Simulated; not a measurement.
Pd: single-point calculation

System: Pd (Fm-3m, 1 atom in the cell).
Method: DFT, PBE, plane waves, PAW, no spin polarisation.

The structure derives from an entry of the Crystallography Open Database. Figures and captions count atoms from 1; the log counts them from 0 in places.

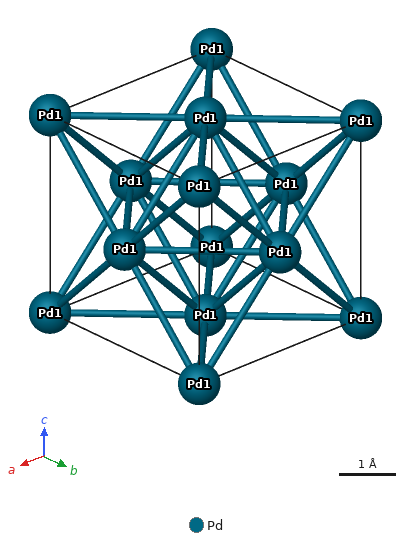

Fig. 1: The structure as given in the input (ball-and-stick view of the cell 4 times as large as that of the calculation, set on its symmetry axes, seen at an oblique angle; atoms are numbered from 1 in the order of the input).

Input file:
```yaml
crystal:
  lattice:
    - [0.0, 1.9761092379, 1.9761092379]
    - [1.9761092379, 0.0, 1.9761092379]
    - [1.9761092379, 1.9761092379, 0.0]
  atoms:
    - { symbol: Pd, position: [0.0, 0.0, 0.0] }
basis:
  ecutwfc: 420
kpoints:
  mp_grid: { grid: [8, 8, 8] }
  band_path:
    path:
      - [[0.0, 0.0, 0.0], [0.5, 0.0, 0.5], [0.625, 0.25, 0.625]]
      - [[0.375, 0.375, 0.75], [0.0, 0.0, 0.0], [0.5, 0.5, 0.5], [0.5, 0.25, 0.75], [0.5, 0.0, 0.5]]
    npoints: 14
hamiltonian:
  xc: pbe
scf:
  occupations: { method: fermi_dirac, width: 0.15 }
  n_extra_bands: 6
output:
  forces: true
  stress: true
  eigenvalues: true
  populations: true
  dos: { projected: true, de: 0.02, nscf_kmesh: { grid: [12, 12, 12] } }
  bader: true
  write_density: true
  write_potential: true
  elf: true
  volumetric_format: npy
```

Launched with:
```bash
dft run input.yaml --threads 1 --pin off --max-ram 2560MiB --backend cpu --events-out ev --progress --plain --runs-dir out
```

What the program printed:
```
scf.n_extra_bands = 6 over 9 filled bands (N_el = 18.0): the run solves 15 bands
Engine: dft, x86_64-unknown-linux-gnu
Pseudopotentials: kind: paw
Pseudopotential: Pd, paw, valence charge 18, recommended cutoff 420 eV (normal), Pd.paw
Functional definition: PBE
  parameter kappa = 0.804
  parameter beta = 0.06672455060314922
  exchange = pbe_x(kappa = kappa, mu = beta*pi^2/3)
  correlation = pbe_c(beta = beta)
Crystal: 1 atoms, lattice volume = 15.433 Å³
Basis set: ecut = 420 eV, 307 PW (Γ), exchange–correlation on 40×40×40 points (8 copies of the dense FFT grid, shifted against one another)
Bands: 15, of which v1, the nominal top of the filled ones, is band 9 counted from 1 (8 counted from 0)
Symmetry: 48 space group operations
Space group: Fm-3m (ITA 225), of the structure as read, at distance tolerance 2.5e-5 Å
k-points: 29 of 512
Non-local potential: Pd, projectors of the file, l = 0: 2, l = 1: 2, l = 2: 2, l = 3: 1
PAW form: soft (Blöchl's): semilocal exchange-correlation on the pseudo side does not see the compensation charge
PAW one-centre angular grid: Pd, 590 points (default); XC on 64 Gauss nodes
Initial density: superposition of atomic densities (neutral atoms: chi_scale 0, normalization atom), corrected by the library's trained network
Initial wavefunctions: pseudopotential atomic-orbital guess
Functional: x = pbe(κ = 0.804, μ = 0.2195149727645171), c = pbe(β = 0.06672455060314922)
SCF iter   1: F=—  HF=-6972.902418 eV  |F-HF|=—  |Δ(HF+E_count)|=         —  Δρ=3.72e-3  dr2=1.82e-3  ethr=1.77e-3  ⟨swp⟩=5.0  Hψ=2352  notcnv=0  defer=6
preconditioner: auto → none  [metal: Δε(μ)=0.085 eV  Ē_g=17.850 eV  σ=0.150 eV  W_gap=0.14  n_scr=8 (ndim 8)  ℏωp=29.9 eV  f_vac=0.000  D(μ)=1.81/eV (n_scr^D=26)  sad-step TF]
SCF iter   2: F=—  HF=-6972.902119 eV  |F-HF|=—  |Δ(HF+E_count)|=   2.99e-4  Δρ=1.32e-3  dr2=1.41e-4  ethr=1.01e-5  ⟨swp⟩=1.3  Hψ=685  notcnv=0  defer=6
SCF iter   3: F=—  HF=-6972.902214 eV  |F-HF|=—  |Δ(HF+E_count)|=   9.55e-5  Δρ=4.11e-4  dr2=1.12e-5  ethr=7.83e-7  ⟨swp⟩=1.3  Hψ=457  notcnv=0  defer=6
SCF iter   4: F=—  HF=-6972.902225 eV  |F-HF|=—  |Δ(HF+E_count)|=   1.10e-5  Δρ=3.97e-5  dr2=1.56e-7  ethr=6.21e-8  ⟨swp⟩=2.4  Hψ=587  notcnv=0  defer=6
iter 5 did not close the SCF: its close was put off for the readings that it lacked (scf_convergence_deferred on its scf_iter line)
SCF iter   5: F=-6972.902225 eV  HF=-6972.902225 eV  |F-HF|=1.64e-10  |Δ(HF+E_count)|=   1.22e-8  Δρ=3.05e-6  dr2=3.78e-10  ethr=8.67e-10  ⟨swp⟩=2.6  Hψ=641  notcnv=0  defer=6
SCF iter   6: F=-6972.902225 eV  HF=-6972.902225 eV  |F-HF|=5.46e-12  |Δ(HF+E_count)|=  3.27e-11  Δρ=4.07e-7  dr2=1.87e-11  ethr=2.10e-12  ⟨swp⟩=6.5  Hψ=2156  notcnv=0
SCF 1 converged in 6 iterations: F = -6972.902225 eV  dr2 = 1.87e-11
  greatest PAW one-centre occupation: 0.999 electrons in one spin orbital (limit 2), on the Pd atom at site 0 (counted from 0), in its partial waves of l = 0
```

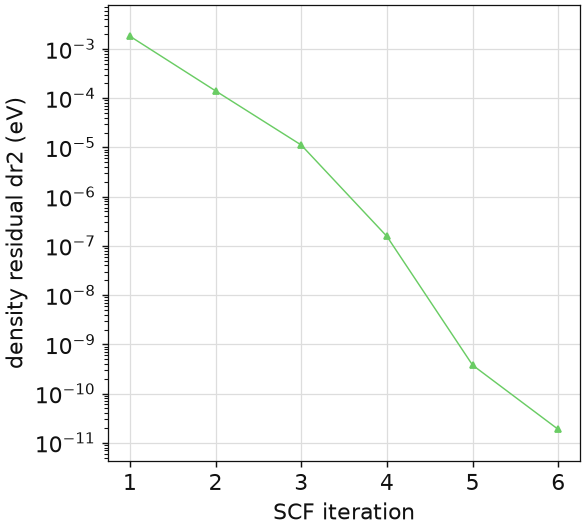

Fig. 2: Convergence of the self-consistent field: density residual dr2 against the SCF iteration. The residual falls at every step.

```
NSCF: frozen V_eff on 86 k-points
NSCF: frozen V_eff on 72 k-points
SCF converged after 6 iterations
Free energy (F): -6972.902225 eV
Harris-Foulkes:  -6972.902225 eV  (|F-HF|=5.46e-12)
Internal energy: -6972.772556 eV  (E = F + TS)
E sigma→0 (E₀):  -6972.837391 eV
Entropy (-TS):   -0.129669 eV (-129.669 meV/atom)
Fermi energy:    18.734166 eV
--- Per-component energies (eV) ---
  E_band       = -154.495897
  E_kinetic    = 513.065944
  E_local      = -1812.510504  (includes V_loc(G=0)·N_el)
  E_nonlocal   = 217.319319
  E_hartree    = 734.134782
  E_xc         = -168.389849
  E_vxc        = -211.234711  (∫ρ·V_xc dr)
  E_paw        = -3750.240714  (= ΣΔE_a)
  E_vpaw       = -329.405525  (= ΣTr[D̂ρ^β])
  E_aug_tail   = 0.000210  (compensation charges beyond the density's cutoff)
  E_ewald      = -2706.151745
  E_smearing   = -0.129669  (= −TS)
  E_closure    = -0.000000  (closes the sum)
  Σ components = -6972.902225   (vs F -6972.902225, Δ=0.00e0)
--- Forces (eV/Å), atoms counted from 1 ---
  atom   1  Pd    -0.00000000     0.00000000     0.00000000
  max |Σ_I F_I| component: 1.23e-31 eV/Å
--- Stress (GPa, compression-positive) ---
       -0.001537      -0.000000      -0.000000
       -0.000000      -0.001537       0.000000
       -0.000000       0.000000      -0.001537
  P = ⅓ Tr σ = -0.0015 GPa (-0.015 kbar)
--- Band table (eV; the first three rows and the last of 29) ---
  k-point 0: bands = ["-65.3354", "-30.8695", "-30.8695", "-30.8695", "11.8274", "16.0069", "16.0069", "16.0069", "17.4990", "17.4990", "35.6364", "40.0976", "40.0976", "40.0976", "45.3673"]
  k-point 1: bands = ["-65.3289", "-30.9213", "-30.8769", "-30.8769", "12.3561", "15.8514", "16.1679", "16.1679", "17.4388", "17.4388", "35.9768", "37.5204", "40.6540", "40.6540", "45.0715"]
  k-point 2: bands = ["-65.3133", "-31.0454", "-30.8948", "-30.8948", "13.4771", "15.9779", "16.2791", "16.2791", "17.6449", "17.6449", "32.7436", "36.5941", "41.5486", "41.5486", "43.8389"]
  k-point 28: bands = ["-65.2765", "-31.1008", "-31.1008", "-31.0032", "14.6189", "15.5008", "15.5008", "17.4183", "18.9197", "27.2962", "27.2962", "28.6142", "29.8993", "43.6242", "43.6242"]
--- Löwdin populations: 1 site ---
  site symbol       q [e]
     0     Pd     17.3756
  spilling = 0.034688 (of n_electrons = 18.000000)
--- Bader charges: 1 site ---
  site symbol  charge [e]  shift [e]
     0     Pd      0.0000     0.0000
  estimated error of the sums over rays = 5.1e-7 e
```

File bader_charges.tsv:
```
# site	symbol	x_ang	y_ang	z_ang	partial_charge_e	electrons	volume_ang3	relative_density_drop	shared_charge_e	partial_wave_shift_e
# quadrature_error_electrons = 5.1e-7
0	Pd	0.0000	0.0000	0.0000	0.00000	46.00000	15.43	-	0.00000	0.00000
```

Results in brief:

| quantity | value |
| --- | --- |
| outcome | converged |
| space group (tolerance 0.01 Å) | Fm-3m (225) |
| electrons treated | 18 |
| free energy | −6972.9022 eV |
| Fermi energy | 18.734 eV |
| gap on the k-point mesh | none (metallic) |
| pressure | 0.00 GPa |
| largest force (length of the vector) | under 0.001 eV/Å |
| hardware | 1 thread of AMD EPYC (Zen 3), 189 GiB of memory available, shared host |
| wall time | 8.3 s |
| peak memory | 0.29 GiB |

These settings are looser than, or depart from, a standard set-up, so the numbers are not reference values for this system. Results for this metal are sensitive to the k-point mesh.
